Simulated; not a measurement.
# Run report: Sr₈O₈, single-point calculation

Sr₈O₈ (1x4x4 SrO rock-salt block), computed with RKS rPW86-PBE/def2-SVPD.

The geometry comes from this level: PBE-D4/def2-SVP. Figures and captions count atoms from 1; the log counts them from 0 in places.

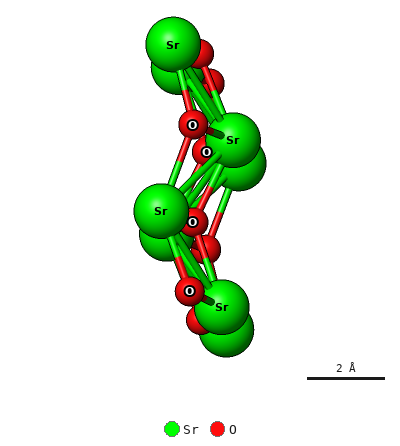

Figure 1. The input geometry (ball-and-stick view, seen at an oblique angle). Sticks mark near contacts. Bond lengths as drawn: O–Sr 2.19 to 2.44 Å and Sr–Sr 3.42 to 3.61 Å.

**Input file**
```yaml
crystal:
  periodic: [false, false, false]
  atoms:
    - {symbol: Sr, position_ang: [0.208896, -3.322708, -3.281039]}
    - {symbol: O, position_ang: [-0.262993, -3.391715, -1.139373]}
    - {symbol: Sr, position_ang: [0.637436, -3.419100, 1.107892]}
    - {symbol: O, position_ang: [-0.028807, -3.270559, 3.234546]}
    - {symbol: O, position_ang: [-0.214650, -1.168970, -3.328349]}
    - {symbol: Sr, position_ang: [-1.029572, -1.072904, -1.029718]}
    - {symbol: O, position_ang: [0.065242, -1.123314, 1.092649]}
    - {symbol: Sr, position_ang: [-0.609819, -1.117696, 3.362110]}
    - {symbol: Sr, position_ang: [0.592911, 1.122901, -3.354954]}
    - {symbol: O, position_ang: [-0.083708, 1.121681, -1.088938]}
    - {symbol: Sr, position_ang: [1.020760, 1.066092, 1.030488]}
    - {symbol: O, position_ang: [0.205085, 1.167332, 3.326330]}
    - {symbol: O, position_ang: [0.037309, 3.285992, -3.213166]}
    - {symbol: Sr, position_ang: [-0.645115, 3.425012, -1.093862]}
    - {symbol: O, position_ang: [0.269065, 3.388717, 1.143756]}
    - {symbol: Sr, position_ang: [-0.209140, 3.323338, 3.283029]}
basis:
  gaussian: {orbitals: def2-SVPD}
hamiltonian: {xc: {name: rPW86-PBE}}
scf: {lower_state_search: light}
output: {forces: true}
```

Run on 4 threads of Arm Neoverse V1, 23 GiB of memory available, shared host.

Run as:
```bash
dft run in.yaml --threads 4 --pin off --events-out ev --progress --plain --max-ram 6963MiB
```

**The program's output**
```
Functional definition: rPW86-PBE
  name "rPW86-PBE"
  cite "Murray, Lee & Langreth, J. Chem. Theory Comput. 5, 2754 (2009) doi:10.1021/ct900365q"
  cite "Perdew, Burke & Ernzerhof, Phys. Rev. Lett. 77, 3865 (1996) doi:10.1103/PhysRevLett.77.3865"
  parent pbe
  exchange = rpw86_x
  correlation = pbe_c
3848 factors; their error is unknown
mean field evaluation 1: about -22996.0962 eV, gradient 2.4e2 eV
mean field evaluation 2: about -20155.1431 eV, gradient 6.7e2 eV
mean field evaluation 4: about -22700.2613 eV, gradient 3.4e2 eV
mean field evaluation 8: about -23115.9845 eV, gradient 2.7e-1 eV
mean field evaluation 16: about -23102.7418 eV, gradient 5.3e1 eV
mean field evaluation 32: about -23066.1648 eV, gradient 1.0e2 eV
mean field evaluation 64: about -23107.0030 eV, gradient 2.0e1 eV
mean field -23115.91946900 eV, -849.4943719529 hartree, gradient 2.5e-5 eV, S^2 0.000000; 4 other end points of the search recorded, 0 dependent functions left out
the calculation of the forces begins
reference -23115.91969704 eV, -849.4943803331 hartree; 72, 72 occupied and 320, 320 virtual orbitals, 3848 factors
Total energy: -23115.91969704 eV, -849.4943803331 hartree
Atom 0 at     0.208896    -3.322708    -3.281039 Å, force     0.072266    -0.211717    -0.203446 eV/Å
Atom 1 at    -0.262993    -3.391715    -1.139373 Å, force    -0.038742    -0.193944     0.068348 eV/Å
Atom 2 at     0.637436    -3.419100     1.107892 Å, force     0.085843    -0.173732    -0.013123 eV/Å
Atom 3 at    -0.028807    -3.270559     3.234546 Å, force    -0.008313    -0.193440     0.165270 eV/Å
Atom 4 at    -0.214650    -1.168970    -3.328349 Å, force    -0.022433     0.095063    -0.179936 eV/Å
Atom 5 at    -1.029572    -1.072904    -1.029718 Å, force    -0.107270     0.021381     0.024093 eV/Å
Atom 6 at     0.065242    -1.123314     1.092649 Å, force     0.017633     0.013513    -0.017945 eV/Å
Atom 7 at    -0.609819    -1.117696     3.362110 Å, force    -0.077718     0.036764     0.173461 eV/Å
Atom 8 at     0.592911     1.122901    -3.354954 Å, force     0.070398    -0.013854    -0.176578 eV/Å
Atom 9 at    -0.083708     1.121681    -1.088938 Å, force    -0.030087    -0.010287     0.026384 eV/Å
Atom 10 at     1.020760     1.066092     1.030488 Å, force     0.099061    -0.009994    -0.025566 eV/Å
Atom 11 at     0.205085     1.167332     3.326330 Å, force     0.024781    -0.077961     0.194152 eV/Å
Atom 12 at     0.037309     3.285992    -3.213166 Å, force     0.018346     0.161989    -0.183713 eV/Å
Atom 13 at    -0.645115     3.425012    -1.093862 Å, force    -0.080291     0.155377     0.011858 eV/Å
Atom 14 at     0.269065     3.388717     1.143756 Å, force     0.040394     0.202881    -0.067209 eV/Å
Atom 15 at    -0.209140     3.323338     3.283029 Å, force    -0.063866     0.197959     0.203950 eV/Å
Dipole moment:    -0.018236    -0.004490    -0.003700 e Å
```

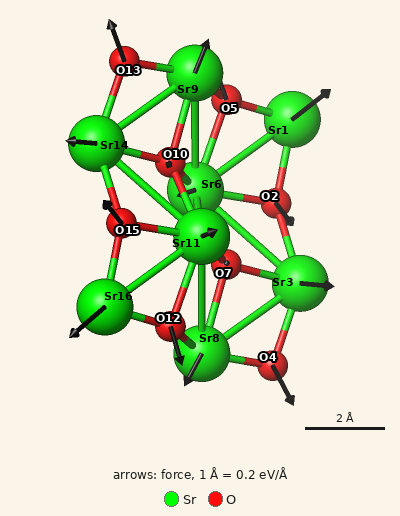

Figure 2. Forces on the atoms as black arrows (ball-and-stick view, seen at a tilt; atoms are numbered from 1 in the order of the input). The largest act on Sr1 (0.30 eV/Å); Sr16 (0.29 eV/Å); O4 (0.25 eV/Å); O13 (0.25 eV/Å), among others. The geometry is not a stationary point of this energy.

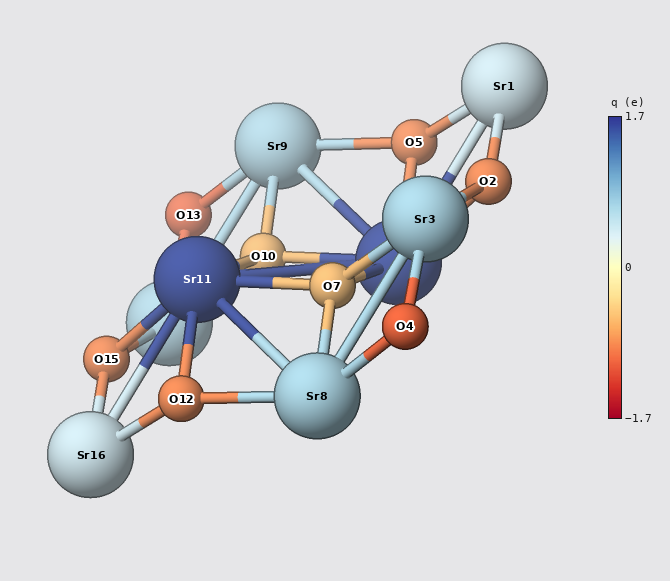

Figure 3. Mulliken charges, as the colour of each atom (ball-and-stick view, seen at a tilt; atoms are numbered from 1 in the order of the input). By element: Sr +0.43 to +1.58 and O −1.03 to −0.56 e.

**Key numbers**

- outcome: converged
- total energy: −23115.9197 eV
- SCF solution under orbital rotations: stable
- largest force (length of the vector): 0.302 eV/Å
- dipole moment: 0.09 D
- wall time: 3.7 min (CPU time 15 min)
- peak memory: 2.1 GiB
